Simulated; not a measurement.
**Single-point calculation, with input and output: CH2AlF2 (charge −1)**

- system: CH2AlF2, charge −1
- method: RKS B3LYP-D4/def2-TZVPPD

The geometry comes from this level: PBE0-D4/def2-TZVPD.

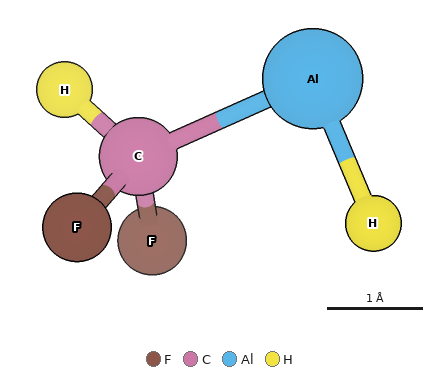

Figure 1. The structure as given in the input (ball-and-stick view, seen at a tilt). Sticks mark near contacts.

Input file:
```yaml
crystal:
  periodic: [false, false, false]
  atoms:
    - {symbol: F, position_ang: [-1.104362, 1.644657, -0.372252]}
    - {symbol: C, position_ang: [0.021435, 0.828784, -0.546351]}
    - {symbol: Al, position_ang: [-0.073518, -0.973964, 0.558414]}
    - {symbol: F, position_ang: [1.108685, 1.630533, -0.171470]}
    - {symbol: H, position_ang: [0.120191, 0.749186, -1.642394]}
    - {symbol: H, position_ang: [-0.243566, -0.145948, 2.008924]}
basis:
  gaussian: {orbitals: "def2-TZVPPD.json"}
total_charge: -1
hamiltonian: {xc: {name: B3LYP}, dispersion: d4}
```

Run on 2 threads of Arm Neoverse V1, 23 GiB of memory available, shared host.

Launch command:
```bash
dft run in.yaml --threads 2 --pin off --events-out ev --progress --plain --max-ram 4352MiB
```

Output:
```
Functional definition: B3LYP
  name "B3LYP"
  cite "Stephens, Devlin, Chabalowski & Frisch, J. Phys. Chem. 98, 11623 (1994) doi:10.1021/j100096a001"
  cite "Becke, Phys. Rev. A 38, 3098 (1988) doi:10.1103/PhysRevA.38.3098"
  cite "Lee, Yang & Parr, Phys. Rev. B 37, 785 (1988) doi:10.1103/PhysRevB.37.785"
  cite "Vosko, Wilk & Nusair, Can. J. Phys. 58, 1200 (1980) doi:10.1139/p80-159"
  parameter a0 = 0.2
  parameter ax = 0.72
  parameter ac = 0.81
  exchange = (1 - a0 - ax)*slater_x + ax*b88_x + a0*exact_x
  correlation = (1 - ac)*vwn_rpa_c + ac*lyp_c
994 factors; their error is unknown
mean field evaluation 1: about -13100.8875 eV, gradient 3.4e1 eV
mean field evaluation 2: about -13099.8701 eV, gradient 5.0e1 eV
mean field evaluation 4: about -13103.4864 eV, gradient 2.3e0 eV
mean field evaluation 8: about -13103.4949 eV, gradient 2.1e-2 eV
mean field evaluation 16: about -13103.5161 eV, gradient 3.7e-5 eV
mean field -13103.51611030 eV, -481.5453351713 hartree, gradient 3.7e-5 eV, S^2 0.000000; 0 other end points of the search recorded, 0 dependent functions left out
reference -13103.51636929 eV, -481.5453446890 hartree; 20, 20 occupied and 179, 179 virtual orbitals, 994 factors
Total energy: -13103.70618991 eV, -481.5523204682 hartree
```

Key numbers:

| quantity | value |
| --- | --- |
| outcome | converged |
| total energy | −13103.7062 eV |
| mean-field energy | −13103.5164 eV |
| dispersion energy | −0.1898 eV |
| SCF solution under orbital rotations | stable |
| wall time | 3.6 s (CPU time 6.9 s) |
| peak memory | 0.4 GiB |
